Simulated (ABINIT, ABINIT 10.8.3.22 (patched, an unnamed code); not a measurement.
## H4C (I-43m): one start, several treatments of the self-energy

How much does the gap of H4C (I-43m) depend on the approximation to the self-energy?

Calculated with ABINIT 10.8.3.22 (patched build); LDA and many-body steps on it, plane waves.

## (1) Set-up

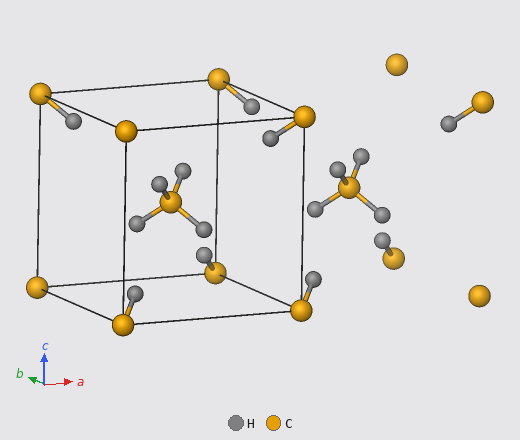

The cell as given, slightly off an axis (hydrogen grey, carbon orange). 2×1×1 cells are drawn. This picture shows the conventional cell, with its axes. Bonds to atoms that aren't drawn are left out. Some periodic images of atoms are drawn too.

Coordinates:

```cif
data_structure
_symmetry_space_group_name_H-M 'I-43m'
_symmetry_Int_Tables_number 217
_cell_length_a 4.9578
_cell_length_b 4.9578
_cell_length_c 4.9578
_cell_angle_alpha 90.000
_cell_angle_beta 90.000
_cell_angle_gamma 90.000
_cell_volume 121.87
loop_
_atom_site_label
_atom_site_type_symbol
_atom_site_symmetry_multiplicity
_atom_site_Wyckoff_symbol
_atom_site_fract_x
_atom_site_fract_y
_atom_site_fract_z
_atom_site_occupancy
H1 H 8 c 0.37316 0.37316 0.62684 1
C1 C 2 a 0.00000 0.00000 0.00000 1
```

The cell and positions are those that the Materials Project relaxed with its own functionals (PBE, PBE+U or r2SCAN), kept fixed.

## (2) Empty states on the mesh, 4×4×4 mesh, 113 bands

This step: ABINIT 10.8.3.22 (patched build); DFT, LDA, plane waves, norm-conserving pseudopotentials.

The sums over transitions need many empty states on a uniform mesh; this step solves for them.

run.abi

```
acell 3*1.0 Angstrom
rprim 
  -2.478924680900 2.478924680900 2.478924680900
  2.478924680900 -2.478924680900 2.478924680900
  2.478924680900 2.478924680900 -2.478924680900
ntypat 2
znucl 1 6
natom 5
typat 1 1 1 1 2
xred 
  0.000000000000 0.000000000000 0.746312870000
  0.746312870000 0.000000000000 0.000000000000
  0.000000000000 0.746312870000 0.000000000000
  0.253687130000 0.253687130000 0.253687130000
  0.000000000000 0.000000000000 0.000000000000
pp_dirpath "pseudos"
pseudos "H.upf, C.upf"
ecut 37
ngkpt 4 4 4
nshiftk 1
shiftk 0 0 0
kptopt 1
chksymbreak 0
iscf -2
irdden 1
istwfk *1
nband 113
nbdbuf 10
tolwfr 1e-09
nstep 60
prtvol 0
indata_prefix "in"
outdata_prefix "out"
tmpdata_prefix "tmp"
```

The run is started by

```bash
abinit run.abi > log
```

Numbers of over 12 decimals in the logs are rounded to 6 here.

Log:

```text
.Version 10.8.3.22 of ABINIT. v10.8.2 released Aug 2026.

 Symmetries : space group I-4 3 m (#217); Bravais cI (body-center cubic)
[... echo of the input left out ...]
== DATASET  1 ==================================================================
-   mpi_nproc: 1, omp_nthreads: -1 (-1 if OMP is not activated)

--- !DatasetInfo
iteration_state: {dtset: 1, }
dimensions: {natom: 5, nkpt: 8, mband: 113, nsppol: 1, nspinor: 1, nspden: 1, mpw: 4434, }
cutoff_energies: {ecut:  37.0, pawecutdg:  -1.0, }
[...]
2.80547    2.80547    2.80787    2.82690    2.82690    2.82690    2.86453    2.86453
   2.90022    2.90022    2.90022    2.91193    2.91193    2.91193    2.94369    2.99134
   2.99196
 prteigrs : prtvol=0 or 1, do not print more k-points.

== END DATASET(S) ==============================================================
================================================================================

 -outvars: echo values of variables after computation  --------
            nband         113
             nkpt           8
          spgroup         217
 [... the other variables as echoed above ...]

 Calculation completed.
```

The job ended after 89 s (1 MPI rank of Arm Neoverse V2, shared host; peak memory 0.13 GiB).

This step gave:

```
gap                                                           : 7.292 eV
k of the valence top                                          : 0, 0, 0
k of the conduction bottom                                    : 0, 0, 0
least direct gap                                              : 7.292 eV
k points computed                                             : 8
lowest point of the top converged band, above the valence top : 79.5168 eV
```

On this mesh the gap is 7.292 eV.

The density comes from a self-consistent run that is not shown.

## (3) Screening, 4×4×4 mesh, 44 bands, screening to 114.3 eV

The RPA dielectric matrix is built and inverted for each q.

This step: RPA screening on LDA, plane waves, norm-conserving pseudopotentials.

Changes to run.abi since step 2:

```diff
@@ -23,10 +23,11 @@
 chksymbreak 0
-iscf -2
-irdden 1
 istwfk *1
-nband 113
-nbdbuf 10
-tolwfr 1e-09
-nstep 60
-prtvol 0
+occopt 1
+irdwfk 1
+optdriver 3
+nband 44
+ecuteps 4.2
+inclvkb 2
+awtr 1
+symchi 1
 indata_prefix "in"
```

The run is started by

```bash
abinit run.abi > log
```

Log:

```text
.Version 10.8.3.22 of ABINIT. v10.8.2 released Aug 2026.

 Symmetries : space group I-4 3 m (#217); Bravais cI (body-center cubic)
[... echo of the input left out ...]
== DATASET  1 ==================================================================
-   mpi_nproc: 1, omp_nthreads: -1 (-1 if OMP is not activated)

--- !DatasetInfo
iteration_state: {dtset: 1, }
dimensions: {natom: 5, nkpt: 8, mband: 44, nsppol: 1, nspinor: 1, nspden: 1, mpw: 4434, }
cutoff_energies: {ecut:  37.0, pawecutdg:  -1.0, }
electrons: {nelect:   8.00000000E+00, charge:   0.00000000E+00, occopt:   1.00000000E+00, tsmear:   1.00000000E-02, }

 SCREENING: Calculation of the susceptibility and dielectric matrices

 Based on a program developped by R.W. Godby, V. Olevano, G. Onida, and L. Reining.
 Incorporated in ABINIT by V. Olevano, G.-M. Rignanese, and M. Torrent.
.Using double precision arithmetic ; gwpc =  8

[... cell and pseudopotentials left out ...]
--------------------------------------------------------------------------------

 ==== K-mesh for the wavefunctions ====
 Number of points in the irreducible wedge :     8
[... list of points left out ...]
 Together with 24 symmetry operations and time-reversal symmetry
 yields    64 points in the full Brillouin Zone.

 ==== Q-mesh for the screening function ====
 Number of points in the irreducible wedge :     8
[... list of points left out ...]
 Together with 24 symmetry operations and time-reversal symmetry
 yields    64 points in the full Brillouin Zone.

 setmesh: FFT mesh size selected  =    25x   25x   25
          total number of points  =        15625

 vcoul_init : cutoff-mode = AUXILIARY_FUNCTION
 q-points for optical limit:   1
     1)      0.000010    0.000020    0.000030

- screening: taking advantage of time-reversal symmetry
- Maximum band index for partially occupied states nbvw = 4
- Remaining bands to be divided among processors   nbcw = 40
- Number of bands treated by each node ~40

 Number of electrons calculated from density =    8.0000; Expected =    8.0000
 average of density, n =  0.019456
 r_s =    2.3065
 omega_plasma =   13.4548 [eV]

 calculating chi0 at frequencies [eV] :
  1    0.000000E+00    0.000000E+00
  2    0.000000E+00    1.345480E+01

--------------------------------------------------------------------------------
  q-point number  1        q = ( 0.000000, 0.000000, 0.000000) [r.l.u.]
--------------------------------------------------------------------------------
[... chi0 elements left out ...]
 For q-point:  0.000010 0.000020 0.000030
  dielectric constant =   1.6079
  dielectric constant without local fields =   1.8143

  Average fulfillment of the sum rule on Im[epsilon] for q-point    1 :     63.48  [%]
[... wings left out ...]
  q-point number  2        q = ( 0.250000, 0.000000, 0.000000) [r.l.u.]
--------------------------------------------------------------------------------
[... chi0 elements left out ...]
  Average fulfillment of the sum rule on Im[epsilon] for q-point    2 :     80.73  [%]

 [... 6 further q-points ...]
```

Run time: 10 s. Hardware: 1 MPI rank; peak memory 0.18 GiB.

Numbers from this step:

| Quantity | Value |
| --- | --- |
| ε∞ with local fields, on this mesh, along the program's q direction | 1.608 |
| the same without local fields | 1.814 |
| plasma frequency | 13.45 eV |
| plane waves in the screening matrix | 177 |

Local fields lower ε∞ by 11 %.

## (4) G0W0, Godby-Needs plasmon pole

The self-energy is evaluated for the states that the input lists, and the levels follow from it, in one-shot runs by the linearised quasiparticle equation.

This step: G0W0 on LDA, plane waves, norm-conserving pseudopotentials.

Changes to run.abi since step 3:

```diff
@@ -26,8 +26,15 @@
 irdwfk 1
-optdriver 3
+optdriver 4
 nband 44
+gwcalctyp 0
+ecutsigx 37
+symsigma 1
+nkptgw 1
+kptgw 
+  0.0000000000 0.0000000000 0.0000000000
+bdgw 
+  2 8
 ecuteps 4.2
-inclvkb 2
-awtr 1
-symchi 1
+irdscr 1
+ppmodel 1
 indata_prefix "in"
```

The run is started by

```bash
abinit run.abi > log
```

Log:

```text
.Version 10.8.3.22 of ABINIT. v10.8.2 released Aug 2026.

 Symmetries : space group I-4 3 m (#217); Bravais cI (body-center cubic)
[... echo of the input left out ...]
== DATASET  1 ==================================================================
-   mpi_nproc: 1, omp_nthreads: -1 (-1 if OMP is not activated)

--- !DatasetInfo
iteration_state: {dtset: 1, }
dimensions: {natom: 5, nkpt: 8, mband: 44, nsppol: 1, nspinor: 1, nspden: 1, mpw: 4434, }
cutoff_energies: {ecut:  37.0, pawecutdg:  -1.0, }
electrons: {nelect:   8.00000000E+00, charge:   0.00000000E+00, occopt:   1.00000000E+00, tsmear:   1.00000000E-02, }

 SIGMA: Calculation of the GW corrections

 Based on a program developped by R.W. Godby, V. Olevano, G. Onida, and L. Reining.
 Incorporated in ABINIT by V. Olevano, G.-M. Rignanese, and M. Torrent.
.Using double precision arithmetic ; gwpc =  8

[... cell and pseudopotentials left out ...]
--------------------------------------------------------------------------------

 ==== K-mesh for the wavefunctions ====
 Number of points in the irreducible wedge :     8
[... list of points left out ...]
 Together with 24 symmetry operations and time-reversal symmetry
 yields    64 points in the full Brillouin Zone.

 ==== Q-mesh for screening function ====
 Number of points in the irreducible wedge :     8
[... list of points left out ...]
 Together with 24 symmetry operations and time-reversal symmetry
 yields    64 points in the full Brillouin Zone.

 vcoul_init : cutoff-mode = AUXILIARY_FUNCTION
 q-points for optical limit:   1
     1)      0.000010    0.000020    0.000030
 setmesh: FFT mesh size selected  =    40x   40x   40
          total number of points  =        64000

 Number of electrons calculated from density =    8.0000; Expected =    8.0000
 average of density, n =  0.019456
 r_s =    2.3065
 omega_plasma =   13.4548 [eV]

 === KS Band Gaps ===
  >>>> For spin  1
   Minimum direct gap =   7.2921 [eV], located at k-point      :   0.0000  0.0000  0.0000
   Fundamental gap    =   7.2921 [eV], Top of valence bands at :   0.0000  0.0000  0.0000
                                       Bottom of conduction at :   0.0000  0.0000  0.0000
 SIGMA fundamental parameters:
 PLASMON POLE MODEL  1
 number of plane-waves for SigmaX                 4417
 number of plane-waves for SigmaC and W            177
 number of plane-waves for wavefunctions          4417
 number of bands                                    44
 number of independent spin polarizations            1
 number of spinorial components                      1
 number of k-points in IBZ                           8
 number of q-points in IBZ                           8
 number of symmetry operations                      24
 number of k-points in BZ                           64
 number of q-points in BZ                           64
 number of frequencies for dSigma/dE                 9
 frequency step for dSigma/dE [eV]                0.25
 number of omega for Sigma on real axis              0
 max omega for Sigma on real axis  [eV]           0.00
 zcut for avoiding poles [eV]                     0.10

 EPSILON^-1 parameters (SCR file):
 dimension of the eps^-1 matrix on file            177
 dimension of the eps^-1 matrix used               177
 number of plane-waves for wavefunctions          4417
 number of bands                                    44
 number of q-points in IBZ                           8
 number of frequencies                               2
 number of real frequencies                          1
 number of imag frequencies                          1

 matrix elements of self-energy operator (all in [eV])

 Perturbative Calculation

--- !SelfEnergy_ee
iteration_state: {dtset: 1, }
kpoint     : [   0.000,    0.000,    0.000, ]
spin       : 1
KS_gap     :    7.292
QP_gap     :   11.667
Delta_QP_KS:    4.375
data: !SigmaeeData |
     Band     E0 <VxcDFT>   SigX SigC(E0)      Z dSigC/dE  Sig(E)    E-E0       E
        2  -6.945 -14.081 -19.228   2.043   0.842  -0.187 -16.696  -2.614  -9.559
        3  -6.945 -14.081 -19.228   2.043   0.842  -0.187 -16.696  -2.614  -9.559
        4  -6.945 -14.081 -19.228   2.043   0.842  -0.187 -16.696  -2.614  -9.559
        5   0.347  -6.506  -2.657  -1.889   0.898  -0.114  -4.746   1.761   2.108
        6   5.306  -8.475  -3.483  -2.110   0.888  -0.126  -5.916   2.559   7.865
        7   5.306  -8.475  -3.483  -2.110   0.888  -0.126  -5.916   2.559   7.865
        8   5.306  -8.475  -3.483  -2.110   0.888  -0.126  -5.916   2.559   7.865

== END DATASET(S) ==============================================================
================================================================================

 -outvars: echo values of variables after computation  --------
           etotal      0.0000000000E+00
            nband          44
             nkpt           8
          spgroup         217
 [... the other variables as echoed above ...]

 Calculation completed.
```

Wall time 5 s (1 MPI rank); peak memory 0.19 GiB.

Numbers from this step:

- G0W0 gap on the points computed: 11.67 eV
- starting gap on the mesh: 7.292 eV
- k of the valence top: 0, 0, 0
- k of the conduction bottom: 0, 0, 0
- Z at the valence top: 0.842
- Z at the conduction bottom: 0.898
- least direct G0W0 gap on the computed points: 11.67 eV

The gap on the mesh goes from 7.29 eV to 11.67 eV, a correction of +4.37 eV.

## (5) G0W0, Hybertsen-Louie plasmon pole

Changes to run.abi since step 4:

```diff
@@ -38,3 +38,3 @@
 irdscr 1
-ppmodel 1
+ppmodel 2
 indata_prefix "in"
```

The run is started by

```bash
abinit run.abi > log
```

Log:

```text
.Version 10.8.3.22 of ABINIT. v10.8.2 released Aug 2026.

 Symmetries : space group I-4 3 m (#217); Bravais cI (body-center cubic)
[... echo of the input left out ...]
== DATASET  1 ==================================================================
-   mpi_nproc: 1, omp_nthreads: -1 (-1 if OMP is not activated)

--- !DatasetInfo
iteration_state: {dtset: 1, }
dimensions: {natom: 5, nkpt: 8, mband: 44, nsppol: 1, nspinor: 1, nspden: 1, mpw: 4434, }
cutoff_energies: {ecut:  37.0, pawecutdg:  -1.0, }
electrons: {nelect:   8.00000000E+00, charge:   0.00000000E+00, occopt:   1.00000000E+00, tsmear:   1.00000000E-02, }

 SIGMA: Calculation of the GW corrections

 Based on a program developped by R.W. Godby, V. Olevano, G. Onida, and L. Reining.
 Incorporated in ABINIT by V. Olevano, G.-M. Rignanese, and M. Torrent.
.Using double precision arithmetic ; gwpc =  8

[... cell and pseudopotentials left out ...]
--------------------------------------------------------------------------------

 ==== K-mesh for the wavefunctions ====
 Number of points in the irreducible wedge :     8
[... list of points left out ...]
 Together with 24 symmetry operations and time-reversal symmetry
 yields    64 points in the full Brillouin Zone.

 ==== Q-mesh for screening function ====
 Number of points in the irreducible wedge :     8
[... list of points left out ...]
 Together with 24 symmetry operations and time-reversal symmetry
 yields    64 points in the full Brillouin Zone.

 vcoul_init : cutoff-mode = AUXILIARY_FUNCTION
 q-points for optical limit:   1
     1)      0.000010    0.000020    0.000030
 setmesh: FFT mesh size selected  =    40x   40x   40
          total number of points  =        64000

 Number of electrons calculated from density =    8.0000; Expected =    8.0000
[...]
number of q-points in BZ                           64
 number of frequencies for dSigma/dE                 9
 frequency step for dSigma/dE [eV]                0.25
 number of omega for Sigma on real axis              0
 max omega for Sigma on real axis  [eV]           0.00
 zcut for avoiding poles [eV]                     0.10

 EPSILON^-1 parameters (SCR file):
 dimension of the eps^-1 matrix on file            177
 dimension of the eps^-1 matrix used               177
 number of plane-waves for wavefunctions          4417
 number of bands                                    44
 number of q-points in IBZ                           8
 number of frequencies                               2
 number of real frequencies                          1
 number of imag frequencies                          1

 matrix elements of self-energy operator (all in [eV])

 Perturbative Calculation

--- !SelfEnergy_ee
iteration_state: {dtset: 1, }
kpoint     : [   0.000,    0.000,    0.000, ]
spin       : 1
KS_gap     :    7.292
QP_gap     :   11.906
Delta_QP_KS:    4.614
data: !SigmaeeData |
     Band     E0 <VxcDFT>   SigX SigC(E0)      Z dSigC/dE  Sig(E)    E-E0       E
        2  -6.945 -14.081 -19.228   1.821   0.874  -0.144 -16.990  -2.908  -9.853
        3  -6.945 -14.081 -19.228   1.821   0.874  -0.144 -16.990  -2.908  -9.853
        4  -6.945 -14.081 -19.228   1.821   0.874  -0.144 -16.990  -2.908  -9.853
        5   0.347  -6.506  -2.657  -1.986   0.915  -0.092  -4.800   1.706   2.053
        6   5.306  -8.475  -3.483  -2.153   0.909  -0.100  -5.895   2.580   7.886
        7   5.306  -8.475  -3.483  -2.153   0.909  -0.100  -5.895   2.580   7.886
        8   5.306  -8.475  -3.483  -2.153   0.909  -0.100  -5.895   2.580   7.886

== END DATASET(S) ==============================================================
================================================================================

 -outvars: echo values of variables after computation  --------
           etotal      0.0000000000E+00
            nband          44
             nkpt           8
          spgroup         217
 [... the other variables as echoed above ...]

 Calculation completed.
```

The job ended after 5.8 s (1 MPI rank; peak memory 0.19 GiB).

This step gave:

```
G0W0 gap on the points computed              : 11.91 eV
starting gap on the mesh                     : 7.292 eV
k of the valence top                         : 0, 0, 0
k of the conduction bottom                   : 0, 0, 0
Z at the valence top                         : 0.874
Z at the conduction bottom                   : 0.915
least direct G0W0 gap on the computed points : 11.91 eV
```

Against G0W0 in ABINIT (4×4×4 mesh, 44 bands, screening to 114.3 eV, Godby-Needs plasmon pole), the gap moves by +0.239 eV.

## (6) G0W0, Engel-Farid plasmon pole

Changes to run.abi since step 5:

```diff
@@ -38,3 +38,3 @@
 irdscr 1
-ppmodel 2
+ppmodel 4
 indata_prefix "in"
```

The run is started by

```bash
abinit run.abi > log
```

Log:

```text
.Version 10.8.3.22 of ABINIT. v10.8.2 released Aug 2026.

 Symmetries : space group I-4 3 m (#217); Bravais cI (body-center cubic)
[... echo of the input left out ...]
== DATASET  1 ==================================================================
-   mpi_nproc: 1, omp_nthreads: -1 (-1 if OMP is not activated)

--- !DatasetInfo
iteration_state: {dtset: 1, }
dimensions: {natom: 5, nkpt: 8, mband: 44, nsppol: 1, nspinor: 1, nspden: 1, mpw: 4434, }
cutoff_energies: {ecut:  37.0, pawecutdg:  -1.0, }
[...]
6   5.306  -8.475  -3.483  -2.131   0.894  -0.118  -5.917   2.558   7.864
        7   5.306  -8.475  -3.483  -2.131   0.894  -0.118  -5.917   2.558   7.864
        8   5.306  -8.475  -3.483  -2.131   0.894  -0.118  -5.917   2.558   7.864

== END DATASET(S) ==============================================================
================================================================================

 -outvars: echo values of variables after computation  --------
           etotal      0.0000000000E+00
            nband          44
             nkpt           8
          spgroup         217
 [... the other variables as echoed above ...]

 Calculation completed.
```

It took 3.1 s on 1 MPI rank; peak memory 0.2 GiB.

This step gave:

* G0W0 gap on the points computed: 11.79 eV
* starting gap on the mesh: 7.292 eV
* k of the valence top: 0, 0, 0
* k of the conduction bottom: 0, 0, 0
* least direct G0W0 gap on the computed points: 11.79 eV

Against G0W0 in ABINIT (4×4×4 mesh, 44 bands, screening to 114.3 eV, Godby-Needs plasmon pole), the gap moves by +0.122 eV.

(Part 1 of 2 ends here.)

[Paths, hosts, dates, memory and timing lines, banners, echoed tables and standing remarks are left out of the program output.]

[Logs are printed without paths, hosts, clocks, repeated set-up lines and the standing remarks that a program may print on its own settings, such as how far it seeks lower states.]

[Runs of the session that timed out or met a known fault of the program may be left out.]

[Hosts, paths, dates, database ids (printed as entryN), source tags and the programs' standing remarks are cut or masked in the printed files.]

[G0W0 gaps are taken among the corrected bands and points alone; a level outside them can change the order at an edge.]

[Where the unnamed code stands beside ABINIT at settings called matched, ABINIT's density can come from a denser mesh and the files from another edition; pairs whose starting gaps differed by over 0.03 eV were left out, so agreement reads better than it is.]
